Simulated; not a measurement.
## Geometry relaxation, with input and output: Si6C (part 1 of 3)

Si6C (slab, 7 atoms in the cell), computed with DFT PBE, scalar-relativistic, plane waves, PAW, PAW set soft_1, spin-polarised.

The structure derives from a Materials Project entry. The input holds or restrains some coordinates. Forces given for the steps count only the free coordinates. Figures and captions count atoms from 1; the log counts them from 0 in places.

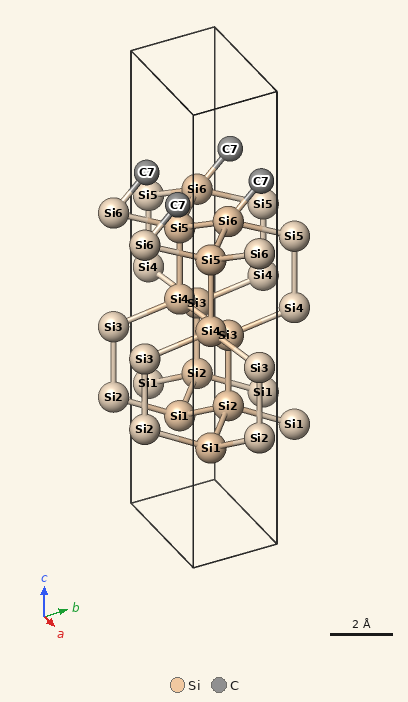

*The input geometry (ball-and-stick view of the 2 × 1 repeat of the cell, with the vacuum cut short, seen slightly off an axis; neighbours outside the cell are drawn fainter; atoms are numbered from 1 in the order of the input). An atom can appear more than once, as a periodic image.*

Input:
```yaml
crystal:
  lattice:
    - [3.8510821792, 0.0, 0.0]
    - [-1.9255410896, 3.3351349992, 0.0]
    - [0.0, 0.0, 22.5320432237]
  atoms:
    - { symbol: Si, position: [0.6666666667, 0.3333333333, 0.1775249568] }
    - { symbol: Si, position: [0.3333333333, 0.6666666667, 0.2130781102] }
    - { symbol: Si, position: [0.3333333333, 0.6666666667, 0.3187611767] }
    - { symbol: Si, position: [0.6666666667, 0.3333333333, 0.3526876136] }
    - { symbol: Si, position: [0.6666666667, 0.3333333333, 0.4598253394] }
    - { symbol: Si, position: [0.3333333333, 0.6666666667, 0.4896157492] }
    - { symbol: C, position: [0.5, 1.0, 0.5465503167], spin: 2.0 }
basis:
  ecutwfc: 420
kpoints:
  mp_grid: { grid: [9, 9, 1] }
hamiltonian:
  xc: pbe
  pseudopotentials: { kind: paw, paw: { folder: soft_1 } }
scf:
  occupations: { method: gaussian, width: 0.05 }
output:
  forces: true
  eigenvalues: true
  populations: true
magnetization:
  spin_polarized: true
relax:
  adjacent_minimum: "off"
  f_tol: 0.025
  max_steps: 16
  constraints: [{ sites: [0, 1, 2, 3, 4, 5] }, { sites: [6], fix: xy }]
efield:
  axis: 3
  dipole_correction: true
  ramp_width: 0.04
```

Run as:
```bash
dft run input.yaml --threads 1 --pin off --max-ram 3072MiB --backend cpu --events-out ev --progress --plain --runs-dir out
```

What the program printed:
```
Engine: dft, aarch64-unknown-linux-gnu
Pseudopotentials: kind: paw
Pseudopotential: Si, paw, valence charge 4, recommended cutoff 420 eV (normal), [file]
Pseudopotential: C, paw, valence charge 4, recommended cutoff 420 eV (normal), [file]
Functional definition: PBE
  parameter kappa = 0.804
  parameter beta = 0.06672455060314922
  exchange = pbe_x(kappa = kappa, mu = beta*pi^2/3)
  correlation = pbe_c(beta = beta)
Crystal: 7 atoms, lattice volume = 289.399 Å³
Basis set: ecut = 420 eV, 5667 PW (Γ), exchange–correlation on 54×54×320 points (8 copies of the dense FFT grid, shifted against one another)
Bands: 22, of which v1, the nominal top of the filled ones, is band 14 counted from 1 (13 counted from 0)
Symmetry: 2 space group operations
k-points: 25 of 81 (time reversal used)
Non-local potential: Si, projectors of the file, l = 0: 2, l = 1: 2, l = 2: 1
Non-local potential: C, projectors of the file, l = 0: 2, l = 1: 2, l = 2: 1
PAW form: soft (Blöchl's): semilocal exchange-correlation on the pseudo side does not see the compensation charge
PAW one-centre angular grid: Si, 110 points (default); XC on 64 Gauss nodes
PAW one-centre angular grid: C, 110 points (default); XC on 64 Gauss nodes
Initial density: superposition of atomic densities (neutral atoms: chi_scale 0, normalization atom)
Starting moments: Σ|m| = 2 μB on 1 of 7 sites
Initial wavefunctions: pseudopotential atomic-orbital guess
Functional: x = pbe(κ = 0.804, μ = 0.2195149727645171), c = pbe(β = 0.06672455060314922)
SCF iter   1: F=—  HF=-4060.615103 eV  |F-HF|=—  |Δ(HF+E_count)|=         —  Δρ=3.33e-2 (↑1.75e-2 ↓3.33e-2)  dr2=3.24e1  dr2_m=3.54e-1  M=0.931 μB ∫|m|=1.154 μB  β_m=0.30  ethr=3.10e-3  p=-0.000 e·Å  D=-4.60e-8 V/Å  ΔV_dip=0.00 eV  dr2_dipole=1.79e1  V_vac-E_F(+/−)=6.77/6.77 eV  ⟨swp⟩=11.5  Hψ=9362  notcnv=0  defer=7
efield: sawtooth ramp at fractional position 0.8420 (placed from the atoms, in the widest stretch of the axis that holds none; the zero of the levels goes with the place), width 0.0400; the density the first Hamiltonian is built on has a dipole p = -0.000 e·Å; the dipole correction subtracts the counter field D = -4.60e-8 V/Å, which shifts the + side's vacuum level by +0.00 eV against the − side's; the planar-averaged density in the ramp window peaks in size at 1.3e-7 e/Å³
preconditioner: auto → none  [insulator: Δε(μ)=0.060 eV  Ē_g=8.058 eV  σ=0.050 eV  W_gap=0.60  n_scr=12 (ndim 8)  ℏωp=11.6 eV  f_vac=0.460  D(μ)=1.27/eV (n_scr^D=6)  ε∞_Penn≈3.1]
SCF iter   2: F=—  HF=-4230.637702 eV  |F-HF|=—  |Δ(HF+E_count)|=    1.70e2  Δρ=1.00e-1 (↑1.00e-1 ↓7.47e-2)  dr2=4.31e3  dr2_m=1.04e0  M=0.012 μB ∫|m|=0.019 μB  β_m=0.30  ethr=3.10e-3  p=-2.271 e·Å  D=-1.42e0 V/Å  ΔV_dip=31.99 eV  dr2_dipole=3.70e3  V_vac-E_F(+/−)=27.12/-4.87 eV  ⟨swp⟩=20.7  Hψ=16670  notcnv=0  defer=211  κ⁻¹=1.0e0(r=1)
SCF iter   3: F=—  HF=-4064.738043 eV  |F-HF|=—  |Δ(HF+E_count)|=    1.66e2  Δρ=3.78e-2 (↑3.78e-2 ↓2.48e-2)  dr2=1.23e2  dr2_m=2.10e-1  M=0.760 μB ∫|m|=0.770 μB  β_m=0.30  ethr=3.10e-3  p=-0.112 e·Å  D=-7.01e-2 V/Å  ΔV_dip=1.58 eV  dr2_dipole=4.13e1  V_vac-E_F(+/−)=10.02/8.42 eV  ⟨swp⟩=12.8  Hψ=10829  notcnv=0  defer=145  κ⁻¹=5.1e-3(r=2)
SCF iter   4: F=—  HF=-4059.312739 eV  |F-HF|=—  |Δ(HF+E_count)|=    5.43e0  Δρ=1.24e-2 (↑1.07e-2 ↓1.24e-2)  dr2=1.68e0  dr2_m=6.29e-2  M=0.705 μB ∫|m|=0.801 μB  β_m=0.30  ethr=3.10e-3  p=-0.019 e·Å  D=-1.20e-2 V/Å  ΔV_dip=0.27 eV  dr2_dipole=1.10e-1  V_vac-E_F(+/−)=7.11/6.83 eV  ⟨swp⟩=9.0  Hψ=4939  notcnv=0  defer=121  κ⁻¹=8.0e-5(r=3)
SCF iter   5: F=—  HF=-4059.132516 eV  |F-HF|=—  |Δ(HF+E_count)|=   1.80e-1  Δρ=9.47e-3 (↑7.39e-3 ↓9.47e-3)  dr2=1.08e0  dr2_m=3.98e-2  M=0.775 μB ∫|m|=0.851 μB  β_m=0.30  ethr=3.10e-3  p=-0.014 e·Å  D=-8.68e-3 V/Å  ΔV_dip=0.20 eV  dr2_dipole=5.61e-1  V_vac-E_F(+/−)=6.75/6.54 eV  ⟨swp⟩=5.3  Hψ=2455  notcnv=0  defer=100  κ⁻¹=1.8e-5(r=4)
SCF iter   6: F=—  HF=-4059.046537 eV  |F-HF|=—  |Δ(HF+E_count)|=   8.60e-2  Δρ=5.36e-3 (↑5.36e-3 ↓3.71e-3)  dr2=2.85e-1  dr2_m=2.67e-2  M=0.794 μB ∫|m|=0.863 μB  β_m=1.20  ethr=3.10e-3  p=-0.062 e·Å  D=-3.88e-2 V/Å  ΔV_dip=0.87 eV  dr2_dipole=4.15e-2  V_vac-E_F(+/−)=6.73/5.85 eV  ⟨swp⟩=3.0  Hψ=1517  notcnv=0  defer=99
Mixer restart at iter 6: flushing history
spin-set hold released at iteration 6 (site moments contracting): the magnetisation degrees of freedom join the quasi-Newton model from the next iteration; the mixer history was flushed
SCF iter   7: F=—  HF=-4060.093696 eV  |F-HF|=—  |Δ(HF+E_count)|=    1.05e0  Δρ=1.45e-2 (↑1.12e-2 ↓1.45e-2)  dr2=3.81e1  dr2_m=1.69e-2  M=0.397 μB ∫|m|=0.521 μB  β_m=1.20  ethr=1.02e-3  p=0.047 e·Å  D=2.96e-2 V/Å  ΔV_dip=-0.67 eV  dr2_dipole=2.53e1  V_vac-E_F(+/−)=5.45/6.11 eV  ⟨swp⟩=8.4  Hψ=3472  notcnv=0  defer=121  κ⁻¹=1.0e0(r=1)
density mixer auto → broyden: no gap read (density of states about μ 0.84 of a free-electron gas's, 12 screened modes)
SCF iter   8: F=—  HF=-4059.107609 eV  |F-HF|=—  |Δ(HF+E_count)|=   9.86e-1  Δρ=3.03e-3 (↑3.03e-3 ↓2.61e-3)  dr2=5.33e-1  dr2_m=3.88e-3  M=0.824 μB ∫|m|=0.884 μB  β_m=1.20  ethr=1.02e-3  p=-0.093 e·Å  D=-5.80e-2 V/Å  ΔV_dip=1.31 eV  dr2_dipole=1.16e-1  V_vac-E_F(+/−)=6.60/5.29 eV  ⟨swp⟩=8.5  Hψ=3340  notcnv=0  defer=120  κ⁻¹=2.5e-3(r=2)
SCF iter   9: F=—  HF=-4059.082539 eV  |F-HF|=—  |Δ(HF+E_count)|=   2.51e-2  Δρ=2.28e-3 (↑2.28e-3 ↓1.94e-3)  dr2=2.62e-2  dr2_m=4.48e-3  M=0.930 μB ∫|m|=0.980 μB  β_m=0.79  ethr=1.02e-3  p=-0.089 e·Å  D=-5.54e-2 V/Å  ΔV_dip=1.25 eV  dr2_dipole=5.98e-3  V_vac-E_F(+/−)=6.68/5.42 eV  ⟨swp⟩=4.6  Hψ=2169  notcnv=0  defer=93  κ⁻¹=7.5e-5(r=3)
SCF iter  10: F=—  HF=-4059.108204 eV  |F-HF|=—  |Δ(HF+E_count)|=   2.57e-2  Δρ=1.59e-3 (↑1.59e-3 ↓1.52e-3)  dr2=1.92e-2  dr2_m=4.01e-3  M=1.179 μB ∫|m|=1.211 μB  β_m=1.08  ethr=9.34e-5  p=-0.118 e·Å  D=-7.41e-2 V/Å  ΔV_dip=1.67 eV  dr2_dipole=7.19e-3  V_vac-E_F(+/−)=6.72/5.04 eV  ⟨swp⟩=4.1  Hψ=2326  notcnv=0  defer=96  κ⁻¹=3.6e-5(r=4)
SCF iter  11: F=—  HF=-4059.127651 eV  |F-HF|=—  |Δ(HF+E_count)|=   1.94e-2  Δρ=1.01e-3 (↑1.00e-3 ↓1.01e-3)  dr2=6.40e-2  dr2_m=9.06e-4  M=1.326 μB ∫|m|=1.362 μB  β_m=1.20  ethr=6.87e-5  p=-0.129 e·Å  D=-8.05e-2 V/Å  ΔV_dip=1.81 eV  dr2_dipole=4.29e-2  V_vac-E_F(+/−)=6.69/4.88 eV  ⟨swp⟩=4.1  Hψ=2192  notcnv=0  defer=96  κ⁻¹=2.1e-5(r=5)
SCF iter  12: F=—  HF=-4059.126278 eV  |F-HF|=—  |Δ(HF+E_count)|=   1.37e-3  Δρ=8.95e-4 (↑8.95e-4 ↓3.73e-4)  dr2=2.53e-2  dr2_m=5.32e-4  M=1.410 μB ∫|m|=1.457 μB  β_m=1.20  ethr=6.87e-5  p=-0.142 e·Å  D=-8.87e-2 V/Å  ΔV_dip=2.00 eV  dr2_dipole=1.57e-2  V_vac-E_F(+/−)=6.71/4.71 eV  ⟨swp⟩=4.2  Hψ=2158  notcnv=0  defer=96  κ⁻¹=6.0e-6(r=6)
SCF iter  13: F=—  HF=-4059.126856 eV  |F-HF|=—  |Δ(HF+E_count)|=   5.79e-4  Δρ=3.73e-4 (↑3.73e-4 ↓3.13e-4)  dr2=7.52e-4  dr2_m=1.71e-4  M=1.414 μB ∫|m|=1.458 μB  β_m=1.20  ethr=6.87e-5  p=-0.144 e·Å  D=-8.99e-2 V/Å  ΔV_dip=2.03 eV  dr2_dipole=7.89e-5  V_vac-E_F(+/−)=6.72/4.70 eV  ⟨swp⟩=2.4  Hψ=1535  notcnv=0  defer=92  κ⁻¹=2.8e-6(r=7)
SCF iter  14: F=—  HF=-4059.127429 eV  |F-HF|=—  |Δ(HF+E_count)|=   5.73e-4  Δρ=1.88e-4 (↑1.88e-4 ↓1.66e-4)  dr2=1.14e-3  dr2_m=4.92e-5  M=1.456 μB ∫|m|=1.500 μB  β_m=1.20  ethr=2.69e-6  p=-0.146 e·Å  D=-9.10e-2 V/Å  ΔV_dip=2.05 eV  dr2_dipole=6.48e-4  V_vac-E_F(+/−)=6.72/4.67 eV  ⟨swp⟩=2.4  Hψ=1860  notcnv=0  defer=93  κ⁻¹=8.2e-7(r=8)
SCF iter  15: F=—  HF=-4059.127713 eV  |F-HF|=—  |Δ(HF+E_count)|=   2.84e-4  Δρ=1.15e-4 (↑1.15e-4 ↓7.39e-5)  dr2=4.58e-5  dr2_m=1.42e-5  M=1.485 μB ∫|m|=1.531 μB  β_m=1.20  ethr=2.69e-6  p=-0.145 e·Å  D=-9.06e-2 V/Å  ΔV_dip=2.04 eV  dr2_dipole=1.32e-5  V_vac-E_F(+/−)=6.71/4.67 eV  ⟨swp⟩=2.1  Hψ=1579  notcnv=0  defer=92  κ⁻¹=2.4e-7(r=8)
SCF iter  16: F=—  HF=-4059.127884 eV  |F-HF|=—  |Δ(HF+E_count)|=   1.71e-4  Δρ=4.57e-5 (↑4.57e-5 ↓3.34e-5)  dr2=5.81e-5  dr2_m=5.01e-7  M=1.504 μB ∫|m|=1.552 μB  β_m=1.20  ethr=1.64e-7  p=-0.145 e·Å  D=-9.09e-2 V/Å  ΔV_dip=2.05 eV  dr2_dipole=3.50e-5  V_vac-E_F(+/−)=6.71/4.66 eV  ⟨swp⟩=3.2  Hψ=2211  notcnv=0  defer=92  κ⁻¹=5.1e-6(r=8)
SCF iter  17: F=-4059.127940 eV  HF=-4059.127926 eV  |F-HF|=1.36e-5  |Δ(HF+E_count)|=   4.21e-5  Δρ=1.86e-5 (↑1.72e-5 ↓1.86e-5)  dr2=4.12e-6  dr2_m=7.42e-8  M=1.505 μB ∫|m|=1.553 μB  ethr=5.58e-8  p=-0.146 e·Å  D=-9.10e-2 V/Å  ΔV_dip=2.05 eV  dr2_dipole=9.61e-7  V_vac-E_F(+/−)=6.71/4.66 eV  ⟨swp⟩=20.5  Hψ=11568  notcnv=0
SCF 1 converged in 17 iterations: F = -4059.127940 eV  dr2 = 4.12e-6
  greatest PAW one-centre occupation: 0.743 electrons in one spin orbital (limit 2), on the C atom at site 6 (counted from 0), in its partial waves of l = 0
relax step   1: F+E_penalty+E_count = -4059.12793978 eV  Δ(F+E_penalty+E_count) = +0.000e0 eV  max|allowed force component| = 5.652e-1 eV/Å  Δτ_max = 0.0000 Å  (17 SCF iters, dr2 threshold 1.56e-5 eV, accepted)
Initial density: handed on by an earlier stage of this run
Starting moments: Σ|m| = 2 μB on 1 of 7 sites; this step starts from the density that it was given
Initial wavefunctions: those handed on with the density
iter 1 solved again at ethr=4.93e-5 eV; its pass at ethr=3.10e-3 eV (dr2=1.38e-2 eV) is discarded
SCF iter   1: F=—  HF=-4059.134723 eV  |F-HF|=—  |Δ(HF+E_count)|=         —  Δρ=6.86e-4 (↑5.07e-4 ↓6.86e-4)  dr2=1.39e-2  dr2_m=2.12e-4  M=1.496 μB ∫|m|=1.545 μB  β_m=1.20  ethr=4.93e-5  p=-0.146 e·Å  D=-9.10e-2 V/Å  ΔV_dip=2.05 eV  dr2_dipole=6.15e-3  V_vac-E_F(+/−)=6.69/4.64 eV  ⟨swp⟩=1.0  Hψ=3408  notcnv=0  defer=117
efield: sawtooth ramp at fractional position 0.8420 (handed on by an earlier solve), width 0.0400; the density the first Hamiltonian is built on has a dipole p = -0.146 e·Å; the dipole correction subtracts the counter field D = -9.10e-2 V/Å, which shifts the + side's vacuum level by +2.05 eV against the − side's; the planar-averaged density in the ramp window peaks in size at 7.3e-7 e/Å³
preconditioner: auto → LDOS  [metal: Δε(μ)=0.021 eV  Ē_g=7.710 eV  σ=0.050 eV  W_gap=0.23  n_scr=12 (ndim 8)  ℏωp=11.6 eV  f_vac=0.473  D(μ)=2.39/eV (n_scr^D=8)]
spin=Collinear: LDOS preconditioning applied to the charge; magnetization (m = ρ↑ − ρ↓) channel mixes plain (no charge-response kernel on spin).
SCF iter   2: F=—  HF=-4059.134591 eV  |F-HF|=—  |Δ(HF+E_count)|=   1.32e-4  Δρ=4.17e-4 (↑3.38e-4 ↓4.17e-4)  dr2=8.88e-3  dr2_m=1.17e-5  M=1.500 μB ∫|m|=1.547 μB  β_m=0.41  ethr=4.93e-5  p=-0.145 e·Å  D=-9.09e-2 V/Å  ΔV_dip=2.05 eV  dr2_dipole=4.63e-3  V_vac-E_F(+/−)=6.70/4.65 eV  ⟨swp⟩=1.0  Hψ=972  notcnv=0  defer=117
density mixer auto → msr1: a metal under ldos (density of states about μ 0.75 of a free-electron gas's, 12 screened modes)
SCF iter   3: F=—  HF=-4059.133719 eV  |F-HF|=—  |Δ(HF+E_count)|=   8.72e-4  Δρ=3.41e-4 (↑3.08e-4 ↓3.41e-4)  dr2=1.24e-3  dr2_m=2.34e-4  M=1.512 μB ∫|m|=1.558 μB  β_m=0.71  ethr=3.17e-5  p=-0.145 e·Å  D=-9.04e-2 V/Å  ΔV_dip=2.04 eV  dr2_dipole=7.62e-4  V_vac-E_F(+/−)=6.70/4.66 eV  ⟨swp⟩=1.0  Hψ=988  notcnv=0  defer=117
SCF iter   4: F=—  HF=-4059.134253 eV  |F-HF|=—  |Δ(HF+E_count)|=   5.33e-4  Δρ=8.23e-5 (↑6.85e-5 ↓8.23e-5)  dr2=1.37e-4  dr2_m=1.23e-5  M=1.523 μB ∫|m|=1.570 μB  β_m=0.71  ethr=4.44e-6  p=-0.144 e·Å  D=-9.00e-2 V/Å  ΔV_dip=2.03 eV  dr2_dipole=9.02e-5  V_vac-E_F(+/−)=6.70/4.67 eV  ⟨swp⟩=2.4  Hψ=1580  notcnv=0  defer=117
SCF iter   5: F=—  HF=-4059.134276 eV  |F-HF|=—  |Δ(HF+E_count)|=   2.38e-5  Δρ=4.63e-5 (↑3.50e-5 ↓4.63e-5)  dr2=5.83e-5  dr2_m=3.56e-6  M=1.524 μB ∫|m|=1.571 μB  β_m=0.77  ethr=4.90e-7  p=-0.145 e·Å  D=-9.04e-2 V/Å  ΔV_dip=2.04 eV  dr2_dipole=2.83e-5  V_vac-E_F(+/−)=6.70/4.66 eV  ⟨swp⟩=2.3  Hψ=1549  notcnv=0  defer=117
iter 6 did not close the SCF: its close was put off for a magnetic moment that had not settled (scf_convergence_deferred on its scf_iter line)
SCF iter   6: F=-4059.134283 eV  HF=-4059.134284 eV  |F-HF|=5.96e-7  |Δ(HF+E_count)|=   7.18e-6  Δρ=2.50e-5 (↑2.26e-5 ↓2.50e-5)  dr2=2.01e-6  dr2_m=1.24e-6  M=1.525 μB ∫|m|=1.573 μB  β_m=0.82  ethr=7.13e-8  p=-0.145 e·Å  D=-9.06e-2 V/Å  ΔV_dip=2.04 eV  dr2_dipole=9.17e-7  V_vac-E_F(+/−)=6.70/4.66 eV  ⟨swp⟩=10.2  Hψ=6281  notcnv=0
iter 7 did not close the SCF: its close was put off for a magnetic moment that had not settled (scf_convergence_deferred on its scf_iter line)
SCF iter   7: F=-4059.134280 eV  HF=-4059.134287 eV  |F-HF|=6.38e-6  |Δ(HF+E_count)|=   3.17e-6  Δρ=1.78e-5 (↑1.29e-5 ↓1.78e-5)  dr2=4.46e-6  dr2_m=5.68e-7  M=1.527 μB ∫|m|=1.574 μB  β_m=0.91  ethr=7.18e-9  p=-0.145 e·Å  D=-9.07e-2 V/Å  ΔV_dip=2.04 eV  dr2_dipole=3.09e-6  V_vac-E_F(+/−)=6.70/4.66 eV  ⟨swp⟩=4.0  Hψ=4400  notcnv=0
iter 8 did not close the SCF: its close was put off for a magnetic moment that had not settled (scf_convergence_deferred on its scf_iter line)
SCF iter   8: F=-4059.134287 eV  HF=-4059.134288 eV  |F-HF|=1.04e-6  |Δ(HF+E_count)|=   1.48e-6  Δρ=1.16e-5 (↑9.12e-6 ↓1.16e-5)  dr2=1.15e-6  dr2_m=2.12e-7  M=1.528 μB ∫|m|=1.576 μB  β_m=0.88  ethr=7.18e-9  p=-0.145 e·Å  D=-9.06e-2 V/Å  ΔV_dip=2.04 eV  dr2_dipole=4.36e-7  V_vac-E_F(+/−)=6.70/4.66 eV  ⟨swp⟩=2.8  Hψ=3645  notcnv=0
SCF iter   9: F=-4059.134289 eV  HF=-4059.134289 eV  |F-HF|=3.33e-7  |Δ(HF+E_count)|=   7.24e-7  Δρ=4.18e-6 (↑3.05e-6 ↓4.18e-6)  dr2=3.16e-7  dr2_m=2.06e-8  M=1.529 μB ∫|m|=1.577 μB  ethr=4.11e-9  p=-0.145 e·Å  D=-9.06e-2 V/Å  ΔV_dip=2.04 eV  dr2_dipole=1.63e-7  V_vac-E_F(+/−)=6.70/4.66 eV  ⟨swp⟩=3.3  Hψ=4061  notcnv=0
SCF 2 converged in 9 iterations: F = -4059.134289 eV  dr2 = 3.16e-7
  greatest PAW one-centre occupation: 0.744 electrons in one spin orbital (limit 2), on the C atom at site 6 (counted from 0), in its partial waves of l = 0
relax step   2: F+E_penalty+E_count = -4059.13428870 eV  Δ(F+E_penalty+E_count) = -6.349e-3 eV  max|allowed force component| = 3.716e-1 eV/Å  Δτ_max = 0.0135 Å  (9 SCF iters, dr2 threshold 2.00e-5 eV, accepted)
```

A run of the PBE relaxation behind this (7 atoms in its input) took 3.5 min of wall time on one thread of Arm Neoverse V1, with a peak memory of 0.61 GiB. The host was shared, and the program was a development build.
